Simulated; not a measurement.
# Bi2B3Br: a trial structure relaxed, part 2 of 3

Where does this trial cell of Bi2B3Br go when cell and atoms are let free?

DFT PBE, scalar-relativistic, plane waves, PAW. The steps go on from the part before.

**3. Final relaxation**

The input, input.yaml:

```yaml
crystal:
  lattice:
    - [5.878875, 0.0, 0.0]
    - [-2.9394375, 5.0912551, 0.0]
    - [0.0, 0.0, 3.89110247]
  atoms:
    - { symbol: B, position: [0.5, 0.0, 0.5] }
    - { symbol: B, position: [0.0, 0.5, 0.5] }
    - { symbol: B, position: [0.5, 0.5, 0.5] }
    - { symbol: Bi, position: [0.66666667, 0.33333333, 0.0] }
    - { symbol: Bi, position: [0.33333333, 0.66666667, 0.0] }
    - { symbol: Br, position: [0.0, 0.0, 0.0] }
basis:
  ecutwfc: 420
kpoints:
  mp_grid: { grid: [6, 6, 10] }
hamiltonian:
  xc: pbe
scf:
  occupations: { method: gaussian, width: 0.1 }
output:
  forces: true
  stress: true
  eigenvalues: true
  write_density: true
  write_potential: true
  elf: true
  volumetric_format: npy
relax:
  adjacent_minimum: "off"
  f_tol: 0.01
  max_steps: 80
  cell: { stress_tol: 0.05 }
```

On the command line:

```
$ dft run input.yaml --threads 1 --pin off --max-ram 2560MiB --backend cpu --events-out ev --progress --plain --runs-dir out
```

The log of the run:

```text
Warning: RAYON_NUM_THREADS=1 ignored (pool sized by the plan → 1); use --threads N
Engine: dft, aarch64-unknown-linux-gnu
Pseudopotentials: kind: paw
Pseudopotential: B, paw, valence charge 3, recommended cutoff 420 eV (normal), B.paw
Pseudopotential: Bi, paw, valence charge 15, recommended cutoff 420 eV (normal), Bi.paw
Pseudopotential: Br, paw, valence charge 7, recommended cutoff 420 eV (normal), Br.paw
Functional definition: PBE
  parameter kappa = 0.804
  parameter beta = 0.06672455060314922
  exchange = pbe_x(kappa = kappa, mu = beta*pi^2/3)
  correlation = pbe_c(beta = beta)
Crystal: 6 atoms, lattice volume = 116.464 Å³
Basis set: ecut = 420 eV, 2257 PW (Γ), exchange–correlation on 80×80×54 points (8 copies of the dense FFT grid, shifted against one another)
Bands: 29, of which v1, the nominal top of the filled ones, is band 23 counted from 1 (22 counted from 0)
Symmetry: 24 space group operations
Space group: P6/mmm (ITA 191), of the structure as read, at distance tolerance 4.9e-5 Å
k-points: 42 of 360
Non-local potential: B, projectors of the file, l = 0: 2, l = 1: 2, l = 2: 1
Non-local potential: Bi, projectors of the file, l = 0: 2, l = 1: 2, l = 2: 2, l = 3: 2
Non-local potential: Br, projectors of the file, l = 0: 2, l = 1: 2, l = 2: 2
PAW form: soft (Blöchl's): semilocal exchange-correlation on the pseudo side does not see the compensation charge
PAW one-centre angular grid: B, 110 points (default); XC on 64 Gauss nodes
PAW one-centre angular grid: Bi, 590 points (default); XC on 64 Gauss nodes
PAW one-centre angular grid: Br, 110 points (default); XC on 64 Gauss nodes
Initial density: superposition of atomic densities (neutral atoms: chi_scale 0, normalization atom), corrected by the library's trained network
Initial wavefunctions: pseudopotential atomic-orbital guess
Functional: x = pbe(κ = 0.804, μ = 0.2195149727645171), c = pbe(β = 0.06672455060314922)
SCF iter   1: F=—  HF=-28034.594204 eV  |F-HF|=—  |Δ(HF+E_count)|=         —  Δρ=5.49e-3  dr2=3.11e-2  ethr=1.77e-3  ⟨swp⟩=6.9  Hψ=5646  notcnv=0
preconditioner: auto → Kerker (q_TF=auto, 2.337 Å⁻¹)  [metal: Δε(μ)=0.029 eV  Ē_g=15.067 eV  σ=0.100 eV  W_gap=0.16  n_scr=26 (ndim 8)  ℏωp=23.3 eV  f_vac=0.000  D(μ)=4.10/eV (n_scr^D=32)]
SCF iter   2: F=—  HF=-28034.587639 eV  |F-HF|=—  |Δ(HF+E_count)|=   6.56e-3  Δρ=3.28e-3  dr2=1.20e-2  ethr=6.77e-5  ⟨swp⟩=2.0  Hψ=1844  notcnv=0  defer=1
SCF iter   3: F=—  HF=-28034.584906 eV  |F-HF|=—  |Δ(HF+E_count)|=   2.73e-3  Δρ=4.15e-4  dr2=2.12e-4  ethr=2.62e-5  ⟨swp⟩=2.0  Hψ=1644  notcnv=0  defer=1
SCF iter   4: F=—  HF=-28034.584881 eV  |F-HF|=—  |Δ(HF+E_count)|=   2.43e-5  Δρ=1.75e-4  dr2=4.59e-5  ethr=4.60e-7  ⟨swp⟩=2.2  Hψ=2176  notcnv=0  defer=1
SCF iter   5: F=—  HF=-28034.584889 eV  |F-HF|=—  |Δ(HF+E_count)|=   7.83e-6  Δρ=5.10e-5  dr2=5.10e-6  ethr=9.98e-8  ⟨swp⟩=2.2  Hψ=1757  notcnv=0  defer=1
SCF iter   6: F=—  HF=-28034.584890 eV  |F-HF|=—  |Δ(HF+E_count)|=   3.86e-7  Δρ=2.25e-5  dr2=9.47e-7  ethr=1.11e-8  ⟨swp⟩=2.1  Hψ=1626  notcnv=0  defer=1
SCF iter   7: F=-28034.584890 eV  HF=-28034.584890 eV  |F-HF|=2.54e-9  |Δ(HF+E_count)|=  9.28e-10  Δρ=6.92e-6  dr2=7.53e-8  ethr=2.17e-10  ⟨swp⟩=13.4  Hψ=11557  notcnv=0
SCF 1 converged in 7 iterations: F = -28034.584890 eV  dr2 = 7.53e-8
relax step   1: F+E_penalty+E_count = -28034.58488968 eV  Δ(F+E_penalty+E_count) = +0.000e0 eV  max|allowed force component| = 1.773e-17 eV/Å  Δτ_max = 0.0000 Å  P = +3.246 GPa  Ω = 116.464 Å³  (7 SCF iters, dr2 threshold 1.00e-7 eV, accepted)
Crystal: 6 atoms, lattice volume = 125.363 Å³
Basis set: ecut = 420 eV, 2431 PW (Γ), exchange–correlation on 80×80×54 points (8 copies of the dense FFT grid, shifted against one another)
Initial density: handed on by an earlier stage of this run
Initial wavefunctions: those handed on with the density
iter 1 solved again at ethr=2.45e-4 eV; its pass at ethr=3.10e-3 eV (dr2=1.13e-1 eV) is discarded
SCF iter   1: F=—  HF=-28034.893955 eV  |F-HF|=—  |Δ(HF+E_count)|=         —  Δρ=5.67e-3  dr2=1.13e-1  ethr=2.45e-4  ⟨swp⟩=1.3  Hψ=8075  notcnv=0
preconditioner: auto → Kerker (q_TF=auto, 2.308 Å⁻¹)  [metal: Δε(μ)=0.025 eV  Ē_g=7.268 eV  σ=0.100 eV  W_gap=0.14  n_scr=26 (ndim 8)  ℏωp=16.9 eV  f_vac=0.000  D(μ)=3.17/eV (n_scr^D=26)]
SCF iter   2: F=—  HF=-28034.873977 eV  |F-HF|=—  |Δ(HF+E_count)|=   2.00e-2  Δρ=2.89e-3  dr2=3.02e-2  ethr=2.45e-4  ⟨swp⟩=1.9  Hψ=1351  notcnv=0
SCF iter   3: F=—  HF=-28034.867313 eV  |F-HF|=—  |Δ(HF+E_count)|=   6.66e-3  Δρ=9.38e-4  dr2=2.41e-3  ethr=6.56e-5  ⟨swp⟩=2.0  Hψ=1528  notcnv=0
SCF iter   4: F=—  HF=-28034.867096 eV  |F-HF|=—  |Δ(HF+E_count)|=   2.18e-4  Δρ=2.19e-4  dr2=1.27e-4  ethr=5.25e-6  ⟨swp⟩=2.1  Hψ=1803  notcnv=0  defer=1
SCF iter   5: F=—  HF=-28034.867124 eV  |F-HF|=—  |Δ(HF+E_count)|=   2.80e-5  Δρ=5.87e-5  dr2=1.05e-5  ethr=2.75e-7  ⟨swp⟩=2.0  Hψ=1773  notcnv=0  defer=1
SCF iter   6: F=—  HF=-28034.867125 eV  |F-HF|=—  |Δ(HF+E_count)|=   1.17e-6  Δρ=2.42e-5  dr2=1.96e-6  ethr=2.28e-8  ⟨swp⟩=2.0  Hψ=1735  notcnv=0  defer=1
SCF iter   7: F=-28034.867125 eV  HF=-28034.867125 eV  |F-HF|=4.72e-8  |Δ(HF+E_count)|=   2.73e-7  Δρ=8.14e-6  dr2=1.26e-7  ethr=1.30e-9  ⟨swp⟩=13.1  Hψ=10116  notcnv=0
the search or the solves at the SCF's close seem to have found levels that the self-consistency loop had missed (the run counts 1). By its estimate they hold under 1e-12 electrons; where the run keeps them, the occupations were computed again with them
SCF 2 converged in 7 iterations: F = -28034.867125 eV  dr2 = 1.26e-7
relax step   2: F+E_penalty+E_count = -28034.86712504 eV  Δ(F+E_penalty+E_count) = -2.822e-1 eV  max|allowed force component| = 2.776e-17 eV/Å  Δτ_max = 0.0000 Å  P = -1.016 GPa  Ω = 125.363 Å³  energy of the carried Pulay correction = -3.550e-3 eV  (7 SCF iters, dr2 threshold 6.00e-7 eV, accepted)
Crystal: 6 atoms, lattice volume = 126.255 Å³
Basis set: ecut = 420 eV, 2449 PW (Γ), exchange–correlation on 80×80×54 points (8 copies of the dense FFT grid, shifted against one another)
iter 1 solved again at ethr=2.50e-5 eV; its pass at ethr=3.10e-3 eV (dr2=1.15e-2 eV) is discarded
SCF iter   1: F=—  HF=-28035.011967 eV  |F-HF|=—  |Δ(HF+E_count)|=         —  Δρ=3.47e-3  dr2=1.13e-2  ethr=2.50e-5  ⟨swp⟩=2.2  Hψ=8465  notcnv=0
preconditioner: auto → Kerker (q_TF=auto, 2.306 Å⁻¹)  [metal: Δε(μ)=0.050 eV  Ē_g=7.162 eV  σ=0.100 eV  W_gap=0.27  n_scr=32 (ndim 8)  ℏωp=16.9 eV  f_vac=0.000  D(μ)=2.08/eV (n_scr^D=6)]
SCF iter   2: F=—  HF=-28035.011778 eV  |F-HF|=—  |Δ(HF+E_count)|=   1.89e-4  Δρ=2.14e-3  dr2=4.72e-3  ethr=2.46e-5  ⟨swp⟩=1.0  Hψ=1219  notcnv=0
SCF iter   3: F=—  HF=-28035.011666 eV  |F-HF|=—  |Δ(HF+E_count)|=   1.12e-4  Δρ=2.34e-4  dr2=1.10e-4  ethr=1.03e-5  ⟨swp⟩=2.4  Hψ=1639  notcnv=0
SCF iter   4: F=—  HF=-28035.011692 eV  |F-HF|=—  |Δ(HF+E_count)|=   2.59e-5  Δρ=9.26e-5  dr2=1.67e-5  ethr=2.38e-7  ⟨swp⟩=2.4  Hψ=1783  notcnv=0
SCF iter   5: F=—  HF=-28035.011696 eV  |F-HF|=—  |Δ(HF+E_count)|=   4.21e-6  Δρ=2.23e-5  dr2=1.44e-6  ethr=3.64e-8  ⟨swp⟩=2.1  Hψ=1791  notcnv=0
SCF iter   6: F=-28035.011697 eV  HF=-28035.011697 eV  |F-HF|=4.77e-8  |Δ(HF+E_count)|=   5.79e-7  Δρ=8.67e-6  dr2=1.97e-7  ethr=1.30e-9  ⟨swp⟩=11.9  Hψ=9894  notcnv=0
SCF 3 converged in 6 iterations: F = -28035.011697 eV  dr2 = 1.97e-7
relax step   3: F+E_penalty+E_count = -28035.01169699 eV  Δ(F+E_penalty+E_count) = -1.446e-1 eV  max|allowed force component| = 5.551e-17 eV/Å  Δτ_max = 0.0000 Å  P = -0.521 GPa  Ω = 126.255 Å³  energy of the carried Pulay correction = -3.902e-3 eV  (6 SCF iters, dr2 threshold 6.00e-7 eV, accepted)
[... 11 lines left out ...]
relax step   4: F+E_penalty+E_count = -28035.01394212 eV  Δ(F+E_penalty+E_count) = -2.245e-3 eV  max|allowed force component| = 5.551e-17 eV/Å  Δτ_max = 0.0000 Å  P = -0.136 GPa  Ω = 125.336 Å³  energy of the carried Pulay correction = -3.551e-3 eV  (5 SCF iters, dr2 threshold 6.00e-7 eV, accepted)
[... 10 lines left out ...]
relax step   5: F+E_penalty+E_count = -28035.01427857 eV  Δ(F+E_penalty+E_count) = -3.365e-4 eV  max|allowed force component| = 3.701e-17 eV/Å  Δτ_max = 0.0000 Å  P = -0.005 GPa  Ω = 124.975 Å³  energy of the carried Pulay correction = -3.412e-3 eV  (5 SCF iters, dr2 threshold 6.83e-8 eV, accepted)
[... 12 lines left out ...]
relax step   6: F+E_penalty+E_count = -28035.02136651 eV  Δ(F+E_penalty+E_count) = -7.088e-3 eV  max|allowed force component| = 3.701e-17 eV/Å  Δτ_max = 0.0000 Å  P = +0.041 GPa  Ω = 124.975 Å³  stress off target by 6.96e-2 GPa  SCF on the basis re-selected at this cell (its energy is not comparable with the rows above)  (7 SCF iters)
[... 10 lines left out ...]
relax step   7: F+E_penalty+E_count = -28035.02136501 eV  Δ(F+E_penalty+E_count) = +1.501e-6 eV  max|allowed force component| = 5.551e-17 eV/Å  Δτ_max = 0.0000 Å  P = +0.004 GPa  Ω = 125.106 Å³  energy of the carried Pulay correction = -4.498e-5 eV  (5 SCF iters, dr2 threshold 1.21e-8 eV, accepted)
iter 1 solved again at ethr=1.92e-7 eV; its pass at ethr=3.10e-3 eV (dr2=8.83e-5 eV) is discarded
SCF iter   1: F=—  HF=-28035.021418 eV  |F-HF|=—  |Δ(HF+E_count)|=         —  Δρ=2.49e-5  dr2=1.88e-8  ethr=1.92e-7  ⟨swp⟩=4.3  Hψ=9776  notcnv=0
eigensolver tolerance schedule: the retry pair's looser diagonalisation over-reported the residual by 4690.21 of it (diagonalisation noise at 0.41 of the residual, at the tolerance the schedule requests for it); recorded, not acted on — ethr = c·dr2/N_el stays at c = 1.0e-1
preconditioner: auto → Kerker (q_TF=auto, 2.309 Å⁻¹)  [metal: Δε(μ)=0.032 eV  Ē_g=7.196 eV  σ=0.100 eV  W_gap=0.18  n_scr=32 (ndim 8)  ℏωp=16.9 eV  f_vac=0.000  D(μ)=2.06/eV (n_scr^D=6)]
SCF iter   2: F=—  HF=-28035.021406 eV  |F-HF|=—  |Δ(HF+E_count)|=   1.21e-5  Δρ=1.26e-5  dr2=5.63e-9  ethr=4.09e-11  ⟨swp⟩=3.7  Hψ=2917  notcnv=0
SCF iter   3: F=—  HF=-28035.021409 eV  |F-HF|=—  |Δ(HF+E_count)|=   2.84e-6  Δρ=6.50e-7  dr2=3.94e-10  ethr=1.22e-11  ⟨swp⟩=2.0  Hψ=1671  notcnv=0
SCF iter   4: F=—  HF=-28035.021409 eV  |F-HF|=—  |Δ(HF+E_count)|=   2.81e-9  Δρ=3.07e-7  dr2=1.70e-10  ethr=1.00e-12  ⟨swp⟩=9.0  Hψ=7534  notcnv=0
SCF iter   5: F=-28035.021409 eV  HF=-28035.021409 eV  |F-HF|=4.37e-11  |Δ(HF+E_count)|=  4.98e-10  Δρ=1.11e-7  dr2=2.42e-11  ethr=1.00e-12  ⟨swp⟩=6.0  Hψ=6255  notcnv=0
SCF 8 converged in 5 iterations: F = -28035.021409 eV  dr2 = 2.42e-11
relax step   8: F+E_penalty+E_count = -28035.02140891 eV  Δ(F+E_penalty+E_count) = -4.390e-5 eV  max|allowed force component| = 1.465e-17 eV/Å  Δτ_max = 0.0000 Å  P = +0.003 GPa  Ω = 125.106 Å³  stress off target by 6.52e-3 GPa  SCF on the basis re-selected at this cell (its energy is not comparable with the rows above)  (5 SCF iters)
basis re-selected at this cell: Δ(F+E_penalty+E_count) = -4.390e-5 eV, ΔP = -0.000 GPa vs the last step (what re-selecting the basis moved, of the pressure what is left beyond the Pulay correction that the steps carried, after the strain that the cell walked since its last selection, with what the two solves' SCF thresholds leave and, on support functions, any second-order correction that the steps lacked; it is no measure of the basis error at this ecutwfc). This SCF's stress stands 6.52e-3 GPa from its target on what of the cell is left free (relax.cell.stress_tol is 5.00e-2 GPa) and its largest allowed force component is 1.46e-17 eV/Å (relax.f_tol is 1.00e-2 eV/Å): within both
SCF converged after 5 iterations
Free energy (F): -28035.021409 eV
Harris-Foulkes:  -28035.021409 eV  (|F-HF|=4.37e-11)
Internal energy: -28035.011110 eV  (E = F + TS)
E sigma→0 (E₀):  -28035.016260 eV
Entropy (-TS):   -0.010299 eV (-1.716 meV/atom)
Fermi energy:    7.790382 eV
--- Per-component energies (eV) ---
  E_band       = -232.982406
  E_kinetic    = 852.204837
  E_local      = -3664.622578  (includes V_loc(G=0)·N_el)
  E_nonlocal   = 1237.673325
  E_hartree    = 1214.551032
  E_xc         = -652.060545
  E_vxc        = -491.891787  (∫ρ·V_xc dr)
  E_paw        = -23811.348750  (= ΣΔE_a)
  E_vpaw       = -595.447602  (= ΣTr[D̂ρ^β])
  E_aug_tail   = -0.000857  (compensation charges beyond the density's cutoff)
  E_ewald      = -3211.407576
  E_smearing   = -0.010299  (= −TS)
  E_closure    = -0.000000  (closes the sum)
  Σ components = -28035.021409   (vs F -28035.021409, Δ=0.00e0)
--- Forces (eV/Å), atoms counted from 1 ---
  atom   1  B      0.00000000     0.00000000     0.00000000
  atom   2  B      0.00000000     0.00000000     0.00000000
  atom   3  B     -0.00000000    -0.00000000     0.00000000
  atom   4  Bi     0.00000000     0.00000000     0.00000000
  atom   5  Bi     0.00000000     0.00000000     0.00000000
  atom   6  Br    -0.00000000     0.00000000     0.00000000
  max |Σ_I F_I| component: 2.31e-17 eV/Å
--- Stress (GPa, compression-positive) ---
        0.006521       0.000000       0.000000
        0.000000       0.006521       0.000000
        0.000000       0.000000      -0.002669
  P = ⅓ Tr σ = 0.0035 GPa (0.035 kbar)
--- Band table (eV; the first three rows and the last of 42) ---
  k-point 0: bands = ["-14.9962", "-14.9695", "-14.9695", "-14.9636", "-14.9308", "-14.9308", "-14.9276", "-14.9276", "-14.8989", "-14.8989", "-6.3822", "-5.0782", "-3.3604", "0.8631", "0.8631", "3.8018", "3.8018", "5.6603", "6.5333", "7.1174", "7.1174", "7.5464", "9.3045", "9.3045", "10.1768", "10.1768", "10.3427", "10.4025", "10.4701"]
  k-point 1: bands = ["-14.9844", "-14.9691", "-14.9691", "-14.9510", "-14.9357", "-14.9357", "-14.9271", "-14.9271", "-14.9036", "-14.9036", "-6.3362", "-4.9945", "-3.2548", "0.9763", "0.9763", "3.9041", "3.9041", "4.2565", "7.1785", "7.1785", "7.2127", "7.9134", "8.0895", "8.5456", "8.5456", "10.1227", "10.1227", "10.3918", "12.4135"]
  k-point 2: bands = ["-14.9683", "-14.9683", "-14.9535", "-14.9485", "-14.9485", "-14.9257", "-14.9257", "-14.9181", "-14.9159", "-14.9159", "-6.2166", "-4.7380", "-2.9441", "1.3122", "1.3122", "2.5534", "4.1991", "4.1991", "5.9652", "6.5771", "7.2317", "7.2317", "7.3305", "7.3305", "9.3698", "9.9682", "9.9682", "10.5268", "13.0909"]
  k-point 41: bands = ["-14.9864", "-14.9857", "-14.9656", "-14.9656", "-14.9490", "-14.9490", "-14.9445", "-14.9006", "-14.8461", "-14.8461", "-5.8413", "-2.8330", "-2.8330", "0.1657", "0.1657", "3.0170", "3.7073", "5.0929", "5.2377", "5.2377", "6.2885", "6.2885", "7.2930", "7.2930", "8.8793", "9.4041", "9.4041", "9.5625", "10.2494"]
--- Relaxed structure (6 steps of the walk, 6 accepted, 2 SCFs on fresh bases) ---
  F+E_penalty+E_count = -28035.02140891 eV   max|allowed force component| = 1.465e-17 eV/Å   (the final SCF, on the basis selected at the relaxed cell)
  cell:  # Å, volume = 125.1062 Å³
    - [6.3296846803313045, 0.0, 0.0]
    - [-3.1648423401656522, 5.481667731112093, 0.0]
    - [0.0, 0.0, 3.6056532593121973]
  atoms:
    - { symbol: B, position: [0.5, 2.2985882832360356e-35, 0.5] }
    - { symbol: B, position: [0.0, 0.5, 0.5] }
    - { symbol: B, position: [0.5, 0.5, 0.5] }
    - { symbol: Bi, position: [0.6666666666666666, 0.3333333333333333, 0.0] }
    - { symbol: Bi, position: [0.3333333333333333, 0.6666666666666666, 0.0] }
    - { symbol: Br, position: [-3.918411136376124e-35, -8.655826735157414e-35, 0.0] }
```

Wall time 65 s (1 thread of Arm Neoverse V2, shared host); peak memory 0.46 GiB.

Step by step:

| step | energy from step 1 (eV/cell) | largest force component (eV/Å) | pressure (GPa) | volume (Å³) |
| --- | --- | --- | --- | --- |
| 1 | 0.0000 | 0.0000 | 3.25 | 116.46 |
| 2 | -0.2822 | 0.0000 | -1.02 | 125.36 |
| 3 | -0.4268 | 0.0000 | -0.52 | 126.26 |
| 4 | -0.4291 | 0.0000 | -0.14 | 125.34 |
| 5 | -0.4294 | 0.0000 | -0.01 | 124.97 |
| 6 | -0.4365 | 0.0000 | 0.04 | 124.97 |
| 7 | -0.4365 | 0.0000 | 0.00 | 125.11 |
| 8 | -0.4365 | 0.0000 | 0.00 | 125.11 |

Step 1 is the start. Steps 6, 8 each repeat the geometry before them on a plane-wave basis chosen anew, so the energy can jump there without any move.

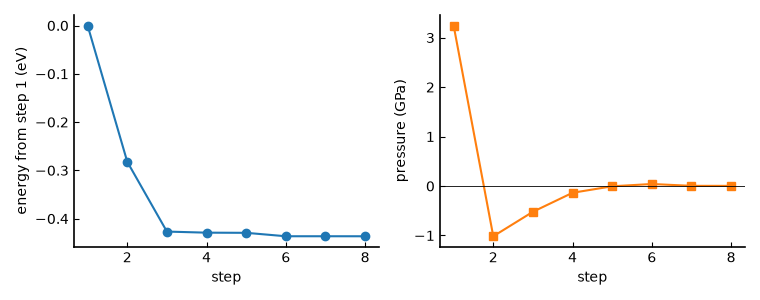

Energy and pressure along the relaxation.

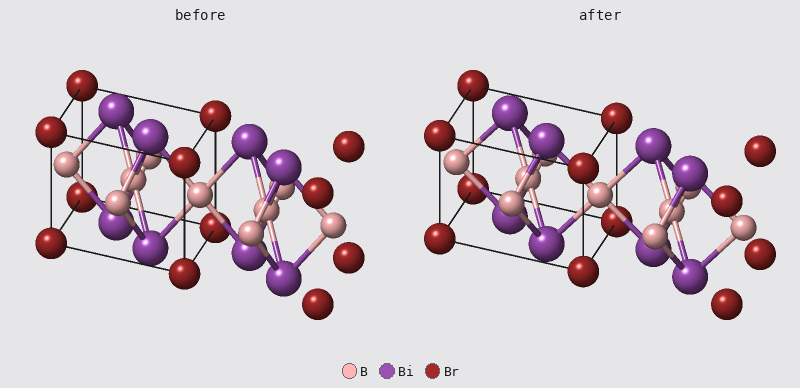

The structure before (left) and after (right) the relaxation, drawn at the same scale.

|  | before | after | change |
| --- | --- | --- | --- |
| a (Å) | 5.879 | 6.330 | +7.7 % |
| b (Å) | 5.879 | 6.330 | +7.7 % |
| c (Å) | 3.891 | 3.606 | -7.3 % |
| volume (Å³/atom) | 19.41 | 20.85 | +7.4 % |
| shortest distance (Å) | 2.582 | 2.567 | -0.6 % |
| space group (0.01 Å) | P6/mmm | P6/mmm | same |

Forces and stress were held to the start's 24 operations: a distortion of lower symmetry was not tested.

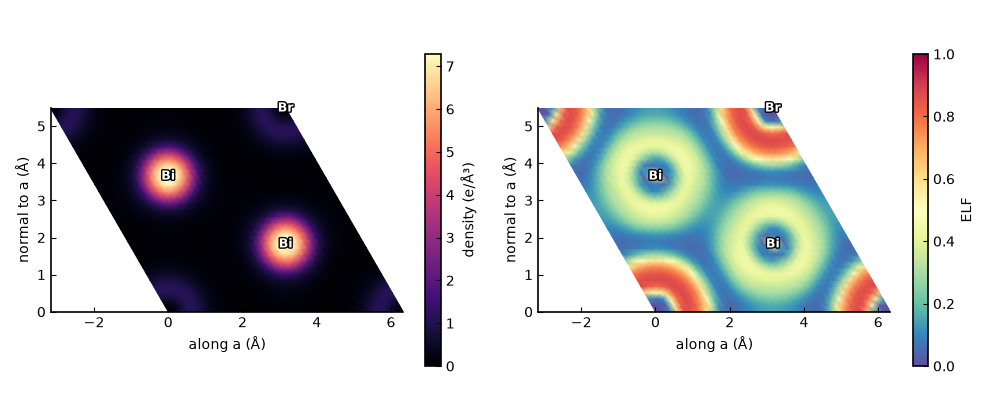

Density (left) and ELF (right) in a lattice plane of the grid's cell (edges 6.33 and 6.33 Å, at 0.000 of the third edge), which holds Bi and Br. Only atoms in the plane are labelled. Both are smooth fields of the valence electrons: close to the nuclei they are not physical.

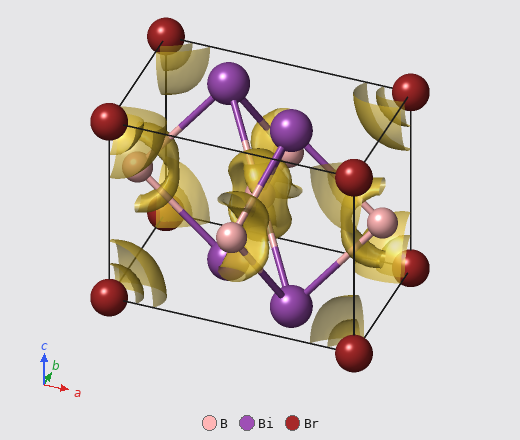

Surface of ELF = 0.80, drawn in one cell.

The highest ELF values outside the cores: 0.89 in the shell around Br, 0.9 Å from Br; 0.86 in the shell around B, 0.7 Å from B.

(Part 2 of 3 ends here.)
